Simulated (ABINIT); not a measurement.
# Li2HN (R3m): G0W0 in ABINIT against the k mesh, part 2 of 2

Aim: move the k mesh of a G0W0 run on Li2HN (R3m) over a wide range.

ABINIT 10.8.3; PBEsol and many-body steps on it, plane waves. Known limits of the many-body steps: not at the basis limit; coarse k mesh.

So far. Step 5 (Empty states on the mesh, 8×8×8 mesh, 29 bands): On this mesh the gap is 2.408 eV. Step 6 (Screening, 2×2×2 mesh, 25 bands, screening to 106.1 eV): Local fields lower ε∞ by 13 %. On a Γ-centred mesh this coarse the value itself is usually too large, while a short band sum pulls it down.

### Step 8. Screening, 4×4×4 mesh, 25 bands, screening to 106.1 eV

This step: RPA screening on PBEsol, plane waves, norm-conserving pseudopotentials.

The input, run.abi:

```
acell 3*1.0 Angstrom
rprim 
  1.801550854310 1.040125870694 3.032341226900
  -1.801550854310 1.040125870694 3.032341226900
  0.000000000000 -2.080251741389 3.032341226900
ntypat 3
znucl 3 1 7
natom 4
typat 1 1 2 3
xred 
  0.282210000000 0.282210000000 0.282210000000
  0.747246000000 0.747246000000 0.747246000000
  0.088517000000 0.088517000000 0.088517000000
  0.975026000000 0.975026000000 0.975026000000
pp_dirpath "pseudos"
pseudos "Li.upf, H.upf, N.upf"
ecut 36
ngkpt 4 4 4
nshiftk 1
shiftk 0 0 0
kptopt 1
chksymbreak 0
istwfk *1
occopt 1
irdwfk 1
optdriver 3
nband 25
ecuteps 3.9
inclvkb 2
awtr 1
symchi 1
indata_prefix "in"
outdata_prefix "out"
tmpdata_prefix "tmp"
```

Launch:

```console
> OMP_NUM_THREADS=1 mpirun -n 4 abinit run.abi > log
```

Numbers of over 12 decimals in the logs are rounded to 6 here.

The log of the run:

```text
.Version 10.8.3 of ABINIT. v10.8.2 released Aug 2026.

 Symmetries : space group R3 m (#160); Bravais hR (rhombohedral)
[... echo of the input left out ...]
== DATASET  1 ==================================================================
-   mpi_nproc: 4, omp_nthreads: 1 (-1 if OMP is not activated)

--- !DatasetInfo
iteration_state: {dtset: 1, }
dimensions: {natom: 4, nkpt: 13, mband: 25, nsppol: 1, nspinor: 1, nspden: 1, mpw: 2393, }
cutoff_energies: {ecut:  36.0, pawecutdg:  -1.0, }
electrons: {nelect:   1.20000000E+01, charge:   0.00000000E+00, occopt:   1.00000000E+00, tsmear:   1.00000000E-02, }

 SCREENING: Calculation of the susceptibility and dielectric matrices

 Based on a program developped by R.W. Godby, V. Olevano, G. Onida, and L. Reining.
 Incorporated in ABINIT by V. Olevano, G.-M. Rignanese, and M. Torrent.
.Using double precision arithmetic ; gwpc =  8

[... cell and pseudopotentials left out ...]
--------------------------------------------------------------------------------

 ==== K-mesh for the wavefunctions ====
 Number of points in the irreducible wedge :    13
[... list of points left out ...]
 Together with  6 symmetry operations and time-reversal symmetry
 yields    64 points in the full Brillouin Zone.

 ==== Q-mesh for the screening function ====
 Number of points in the irreducible wedge :    13
[... list of points left out ...]
 Together with  6 symmetry operations and time-reversal symmetry
 yields    64 points in the full Brillouin Zone.

 setmesh: FFT mesh size selected  =    25x   25x   25
          total number of points  =        15625

 vcoul_init : cutoff-mode = AUXILIARY_FUNCTION
 q-points for optical limit:   1
     1)      0.000010    0.000020    0.000030

- screening: taking advantage of time-reversal symmetry
- Maximum band index for partially occupied states nbvw = 6
- Remaining bands to be divided among processors   nbcw = 19
- Number of bands treated by each node ~4

 Number of electrons calculated from density =   12.0000; Expected =   12.0000
 average of density, n =  0.052158
 r_s =    1.6603
 omega_plasma =   22.0301 [eV]

 calculating chi0 at frequencies [eV] :
  1    0.000000E+00    0.000000E+00
  2    0.000000E+00    2.203013E+01

--------------------------------------------------------------------------------
  q-point number  1        q = ( 0.000000, 0.000000, 0.000000) [r.l.u.]
--------------------------------------------------------------------------------
[... chi0 elements left out ...]
 For q-point:  0.000010 0.000020 0.000030
  dielectric constant =   3.6227
  dielectric constant without local fields =   4.1214

  Average fulfillment of the sum rule on Im[epsilon] for q-point    1 :     35.04  [%]
[... wings left out ...]
  q-point number  2        q = ( 0.250000, 0.000000, 0.000000) [r.l.u.]
--------------------------------------------------------------------------------
[... chi0 elements left out ...]
  Average fulfillment of the sum rule on Im[epsilon] for q-point    2 :     57.25  [%]

 [... 11 further q-points ...]
```

Run time: 4.9 s. Hardware: 4 MPI ranks of Arm Neoverse V1, shared host; peak memory 0.42 GiB; 20 s of CPU time.

This step gave:

```
ε∞ with local fields, on this mesh, along the program's q direction : 3.623
the same without local fields                                       : 4.121
plasma frequency                                                    : 22.03 eV
plane waves in the screening matrix                                 : 71
```

### Step 9. 4×4×4

The self-energy is evaluated for the states that the input lists, and the levels follow from it, in one-shot runs by the linearised quasiparticle equation.

This step: G0W0 on PBEsol, plane waves, norm-conserving pseudopotentials.

Changes to run.abi since step 8:

```diff
@@ -25,8 +25,15 @@
 irdwfk 1
-optdriver 3
+optdriver 4
 nband 25
+gwcalctyp 0
+ecutsigx 36
+symsigma 1
+nkptgw 1
+kptgw 
+  0.0000000000 0.0000000000 0.0000000000
+bdgw 
+  5 8
 ecuteps 3.9
-inclvkb 2
-awtr 1
-symchi 1
+irdscr 1
+ppmodel 1
 indata_prefix "in"
```

The log of the run:

```text
.Version 10.8.3 of ABINIT. v10.8.2 released Aug 2026.

 Symmetries : space group R3 m (#160); Bravais hR (rhombohedral)
[... echo of the input left out ...]
== DATASET  1 ==================================================================
-   mpi_nproc: 4, omp_nthreads: 1 (-1 if OMP is not activated)

--- !DatasetInfo
iteration_state: {dtset: 1, }
dimensions: {natom: 4, nkpt: 13, mband: 25, nsppol: 1, nspinor: 1, nspden: 1, mpw: 2393, }
cutoff_energies: {ecut:  36.0, pawecutdg:  -1.0, }
electrons: {nelect:   1.20000000E+01, charge:   0.00000000E+00, occopt:   1.00000000E+00, tsmear:   1.00000000E-02, }

 SIGMA: Calculation of the GW corrections

 Based on a program developped by R.W. Godby, V. Olevano, G. Onida, and L. Reining.
 Incorporated in ABINIT by V. Olevano, G.-M. Rignanese, and M. Torrent.
.Using double precision arithmetic ; gwpc =  8

[... cell and pseudopotentials left out ...]
--------------------------------------------------------------------------------

 ==== K-mesh for the wavefunctions ====
 Number of points in the irreducible wedge :    13
[... list of points left out ...]
 Together with  6 symmetry operations and time-reversal symmetry
 yields    64 points in the full Brillouin Zone.

 ==== Q-mesh for screening function ====
 Number of points in the irreducible wedge :    13
[... list of points left out ...]
 Together with  6 symmetry operations and time-reversal symmetry
 yields    64 points in the full Brillouin Zone.

 vcoul_init : cutoff-mode = AUXILIARY_FUNCTION
 q-points for optical limit:   1
     1)      0.000010    0.000020    0.000030
 setmesh: FFT mesh size selected  =    40x   40x   40
          total number of points  =        64000

 Number of electrons calculated from density =   12.0000; Expected =   12.0000
[...]
number of k-points in IBZ                          13
 number of q-points in IBZ                          13
 number of symmetry operations                       6
 number of k-points in BZ                           64
 number of q-points in BZ                           64
 number of frequencies for dSigma/dE                 9
 frequency step for dSigma/dE [eV]                0.25
 number of omega for Sigma on real axis              0
 max omega for Sigma on real axis  [eV]           0.00
 zcut for avoiding poles [eV]                     0.10

 EPSILON^-1 parameters (SCR file):
 dimension of the eps^-1 matrix on file             71
 dimension of the eps^-1 matrix used                71
 number of plane-waves for wavefunctions          2373
 number of bands                                    25
 number of q-points in IBZ                          13
 number of frequencies                               2
 number of real frequencies                          1
 number of imag frequencies                          1

 matrix elements of self-energy operator (all in [eV])

 Perturbative Calculation

--- !SelfEnergy_ee
iteration_state: {dtset: 1, }
kpoint     : [   0.000,    0.000,    0.000, ]
spin       : 1
KS_gap     :    2.408
QP_gap     :    3.894
Delta_QP_KS:    1.486
data: !SigmaeeData |
     Band     E0 <VxcDFT>   SigX SigC(E0)      Z dSigC/dE  Sig(E)    E-E0       E
        5   1.344 -15.942 -19.982   3.534   0.774  -0.291 -16.334  -0.392   0.952
        6   1.344 -15.942 -19.982   3.534   0.774  -0.291 -16.334  -0.392   0.952
        7   3.753 -10.253  -5.816  -3.104   0.820  -0.219  -9.159   1.094   4.846
        8   8.129  -9.332  -4.079  -3.468   0.827  -0.210  -7.857   1.475   9.603

== END DATASET(S) ==============================================================
================================================================================

 -outvars: echo values of variables after computation  --------
           etotal      0.0000000000E+00
            nband          25
             nkpt          13
          spgroup         160
 [... the other variables as echoed above ...]

 Calculation completed.
```

It took 2.4 s on 4 MPI ranks; peak memory 0.13 GiB.

Numbers from this step:

```
G0W0 gap on the points computed              : 3.894 eV
starting gap on the mesh                     : 2.408 eV
k of the valence top                         : 0, 0, 0
k of the conduction bottom                   : 0, 0, 0
Z at the valence top                         : 0.774
Z at the conduction bottom                   : 0.82
least direct G0W0 gap on the computed points : 3.894 eV
```

The gap on the mesh goes from 2.41 eV to 3.89 eV, a correction of +1.49 eV.

### Step 10. Screening, 6×6×6 mesh, 25 bands, screening to 106.1 eV

This step: RPA screening on PBEsol, plane waves, norm-conserving pseudopotentials.

Changes to run.abi since step 9:

```diff
@@ -17,3 +17,3 @@
 ecut 36
-ngkpt 4 4 4
+ngkpt 6 6 6
 nshiftk 1
@@ -25,15 +25,8 @@
 irdwfk 1
-optdriver 4
+optdriver 3
 nband 25
-gwcalctyp 0
-ecutsigx 36
-symsigma 1
-nkptgw 1
-kptgw 
-  0.0000000000 0.0000000000 0.0000000000
-bdgw 
-  5 8
 ecuteps 3.9
-irdscr 1
-ppmodel 1
+inclvkb 2
+awtr 1
+symchi 1
 indata_prefix "in"
```

The log of the run:

```text
.Version 10.8.3 of ABINIT. v10.8.2 released Aug 2026.

 Symmetries : space group R3 m (#160); Bravais hR (rhombohedral)
[... echo of the input left out ...]
== DATASET  1 ==================================================================
-   mpi_nproc: 4, omp_nthreads: 1 (-1 if OMP is not activated)

--- !DatasetInfo
iteration_state: {dtset: 1, }
dimensions: {natom: 4, nkpt: 32, mband: 25, nsppol: 1, nspinor: 1, nspden: 1, mpw: 2391, }
cutoff_energies: {ecut:  36.0, pawecutdg:  -1.0, }
[...]
--------------------------------------------------------------------------------
[... chi0 elements left out ...]
 For q-point:  0.000010 0.000020 0.000030
  dielectric constant =   3.4869
  dielectric constant without local fields =   3.9768

  Average fulfillment of the sum rule on Im[epsilon] for q-point    1 :     35.11  [%]
[... wings left out ...]
  q-point number  2        q = ( 0.166667, 0.000000, 0.000000) [r.l.u.]
--------------------------------------------------------------------------------
[... chi0 elements left out ...]
  Average fulfillment of the sum rule on Im[epsilon] for q-point    2 :     61.64  [%]

 [... 30 further q-points ...]
```

Run time: 27 s. Hardware: 4 MPI ranks; peak memory 0.7 GiB.

Numbers from this step:

| Item | Value |
| --- | --- |
| ε∞ with local fields, on this mesh, along the program's q direction | 3.487 |
| the same without local fields | 3.977 |
| plasma frequency | 22.03 eV |
| plane waves in the screening matrix | 71 |

### Step 11. 6×6×6

This step: G0W0 on PBEsol, plane waves, norm-conserving pseudopotentials.

Changes to run.abi since step 10:

```diff
@@ -25,8 +25,15 @@
 irdwfk 1
-optdriver 3
+optdriver 4
 nband 25
+gwcalctyp 0
+ecutsigx 36
+symsigma 1
+nkptgw 1
+kptgw 
+  0.0000000000 0.0000000000 0.0000000000
+bdgw 
+  5 8
 ecuteps 3.9
-inclvkb 2
-awtr 1
-symchi 1
+irdscr 1
+ppmodel 1
 indata_prefix "in"
```

The log of the run:

```text
.Version 10.8.3 of ABINIT. v10.8.2 released Aug 2026.

 Symmetries : space group R3 m (#160); Bravais hR (rhombohedral)
[... echo of the input left out ...]
== DATASET  1 ==================================================================
-   mpi_nproc: 4, omp_nthreads: 1 (-1 if OMP is not activated)

--- !DatasetInfo
iteration_state: {dtset: 1, }
dimensions: {natom: 4, nkpt: 32, mband: 25, nsppol: 1, nspinor: 1, nspden: 1, mpw: 2391, }
cutoff_energies: {ecut:  36.0, pawecutdg:  -1.0, }
[...]
6   1.344 -15.939 -19.996   3.497   0.774  -0.292 -16.373  -0.434   0.911
        7   3.753 -10.257  -5.922  -3.049   0.821  -0.218  -9.201   1.056   4.809
        8   8.129  -9.334  -4.106  -3.464   0.826  -0.211  -7.878   1.457   9.585

== END DATASET(S) ==============================================================
================================================================================

 -outvars: echo values of variables after computation  --------
           etotal      0.0000000000E+00
            nband          25
             nkpt          32
          spgroup         160
 [... the other variables as echoed above ...]

 Calculation completed.
```

It took 2.9 s on 4 MPI ranks; peak memory 0.21 GiB.

Numbers from this step:

```yaml
g0w0_gap_on_the_points_computed: 3.898 eV
starting_gap_on_the_mesh: 2.408 eV
k_of_the_valence_top: 0, 0, 0
k_of_the_conduction_bottom: 0, 0, 0
least_direct_g0w0_gap_on_the_computed_points: 3.898 eV
```

Against the run before, the gap moves by +0.004 eV.

### Step 12. Screening, 8×8×8 mesh, 25 bands, screening to 106.1 eV

This step: RPA screening on PBEsol, plane waves, norm-conserving pseudopotentials.

Changes to run.abi since step 11:

```diff
@@ -17,3 +17,3 @@
 ecut 36
-ngkpt 6 6 6
+ngkpt 8 8 8
 nshiftk 1
@@ -25,15 +25,8 @@
 irdwfk 1
-optdriver 4
+optdriver 3
 nband 25
-gwcalctyp 0
-ecutsigx 36
-symsigma 1
-nkptgw 1
-kptgw 
-  0.0000000000 0.0000000000 0.0000000000
-bdgw 
-  5 8
 ecuteps 3.9
-irdscr 1
-ppmodel 1
+inclvkb 2
+awtr 1
+symchi 1
 indata_prefix "in"
```

The log of the run:

```text
.Version 10.8.3 of ABINIT. v10.8.2 released Aug 2026.

 Symmetries : space group R3 m (#160); Bravais hR (rhombohedral)
[... echo of the input left out ...]
== DATASET  1 ==================================================================
-   mpi_nproc: 4, omp_nthreads: 1 (-1 if OMP is not activated)

--- !DatasetInfo
iteration_state: {dtset: 1, }
dimensions: {natom: 4, nkpt: 65, mband: 25, nsppol: 1, nspinor: 1, nspden: 1, mpw: 2393, }
cutoff_energies: {ecut:  36.0, pawecutdg:  -1.0, }
[...]
--------------------------------------------------------------------------------
[... chi0 elements left out ...]
 For q-point:  0.000010 0.000020 0.000030
  dielectric constant =   3.4766
  dielectric constant without local fields =   3.9659

  Average fulfillment of the sum rule on Im[epsilon] for q-point    1 :     35.10  [%]
[... wings left out ...]
  q-point number  2        q = ( 0.125000, 0.000000, 0.000000) [r.l.u.]
--------------------------------------------------------------------------------
[... chi0 elements left out ...]
  Average fulfillment of the sum rule on Im[epsilon] for q-point    2 :     63.47  [%]

 [... 63 further q-points ...]
```

Wall time 2.1 min (4 MPI ranks); peak memory 1.2 GiB.

Numbers from this step:

| Property | Result |
| --- | --- |
| ε∞ with local fields, on this mesh, along the program's q direction | 3.477 |
| the same without local fields | 3.966 |
| plasma frequency | 22.03 eV |
| plane waves in the screening matrix | 71 |

### Step 13. 8×8×8

This step: G0W0 on PBEsol, plane waves, norm-conserving pseudopotentials.

Changes to run.abi since step 12:

```diff
@@ -25,8 +25,15 @@
 irdwfk 1
-optdriver 3
+optdriver 4
 nband 25
+gwcalctyp 0
+ecutsigx 36
+symsigma 1
+nkptgw 1
+kptgw 
+  0.0000000000 0.0000000000 0.0000000000
+bdgw 
+  5 8
 ecuteps 3.9
-inclvkb 2
-awtr 1
-symchi 1
+irdscr 1
+ppmodel 1
 indata_prefix "in"
```

The log of the run:

```text
.Version 10.8.3 of ABINIT. v10.8.2 released Aug 2026.

 Symmetries : space group R3 m (#160); Bravais hR (rhombohedral)
[... echo of the input left out ...]
== DATASET  1 ==================================================================
-   mpi_nproc: 4, omp_nthreads: 1 (-1 if OMP is not activated)

--- !DatasetInfo
iteration_state: {dtset: 1, }
dimensions: {natom: 4, nkpt: 65, mband: 25, nsppol: 1, nspinor: 1, nspden: 1, mpw: 2393, }
cutoff_energies: {ecut:  36.0, pawecutdg:  -1.0, }
[...]
6   1.344 -15.939 -19.992   3.487   0.773  -0.293 -16.377  -0.437   0.907
        7   3.753 -10.257  -5.952  -3.030   0.821  -0.218  -9.210   1.047   4.800
        8   8.129  -9.334  -4.112  -3.462   0.826  -0.211  -7.881   1.454   9.582

== END DATASET(S) ==============================================================
================================================================================

 -outvars: echo values of variables after computation  --------
           etotal      0.0000000000E+00
            nband          25
             nkpt          65
          spgroup         160
 [... the other variables as echoed above ...]

 Calculation completed.
```

Wall time 3.7 s (4 MPI ranks); peak memory 0.8 GiB; 14 s of CPU time.

This step gave:

| Property | Result |
| --- | --- |
| G0W0 gap on the points computed | 3.893 eV |
| starting gap on the mesh | 2.408 eV |
| k of the valence top | 0, 0, 0 |
| k of the conduction bottom | 0, 0, 0 |
| least direct G0W0 gap on the computed points | 3.893 eV |

Against the run before, the gap moves by −0.005 eV.

### Step 14. The runs together

Times are wall times on 4 MPI ranks of Arm Neoverse V1, shared host, good to a factor of about two. A run's time includes the screening step that it read.

```tsv
run	mesh	bands	screening cutoff (eV)	DFT gap (eV)	gap on the mesh (eV)	direct (eV)	ε∞ used	time
2×2×2	2×2×2	25	106.1	2.408	3.614	3.614	5.67	4.4 s
4×4×4	4×4×4	25	106.1	2.408	3.894	3.894	3.62	7.3 s
6×6×6	6×6×6	25	106.1	2.408	3.898	3.898	3.49	29 s
8×8×8	8×8×8	25	106.1	2.408	3.893	3.893	3.48	2.2 min
```

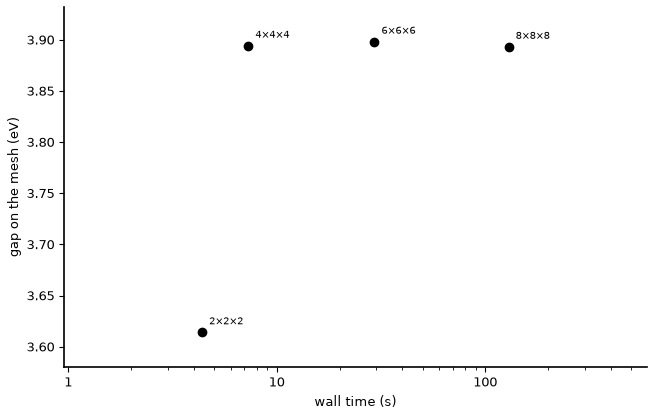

Result against wall time.

### Step 15. What came out

```yaml
2x2x2: 3.614 eV
4x4x4: 3.894 eV
6x6x6: 3.898 eV
8x8x8: 3.893 eV
known_limits: not at the basis limit; coarse k mesh
```

The setting moved: k mesh. From 2×2×2 to 8×8×8 the gap moves by +0.28 eV, for 30 times the time. It holds to 0.03 eV from 4×4×4 on. Bands and screening cutoff are coupled, so a series along one setting does not show full convergence. Bands and cutoff are finite, so the gap is not at the basis limit. The miss can reach some tenths of an eV and take either sign; the mesh is an error of its own. In the G0W0 runs levels were corrected at 1 k point alone, so a gap called «on the mesh» is the least over those, and an edge elsewhere would be missed. The 2×2×2 mesh is coarse for this cell, which bears on the long-range parts of exchange and screening.

[Paths, hosts, dates, memory and timing lines, banners, echoed tables and standing remarks are left out of the program output.]

[Logs are printed without paths, hosts, clocks, repeated set-up lines and the standing remarks that a program may print on its own settings, such as how far it seeks lower states.]

[Runs of the session that timed out or met a known fault of the program may be left out.]

[Hosts, paths, dates, database ids (printed as entryN), source tags and the programs' standing remarks are cut or masked in the printed files.]

[G0W0 gaps are taken among the corrected bands and points alone; a level outside them can change the order at an edge.]

[Where the unnamed code stands beside ABINIT at settings called matched, ABINIT's density can come from a denser mesh and the files from another edition; pairs whose starting gaps differed by over 0.03 eV were left out, so agreement reads better than it is.]
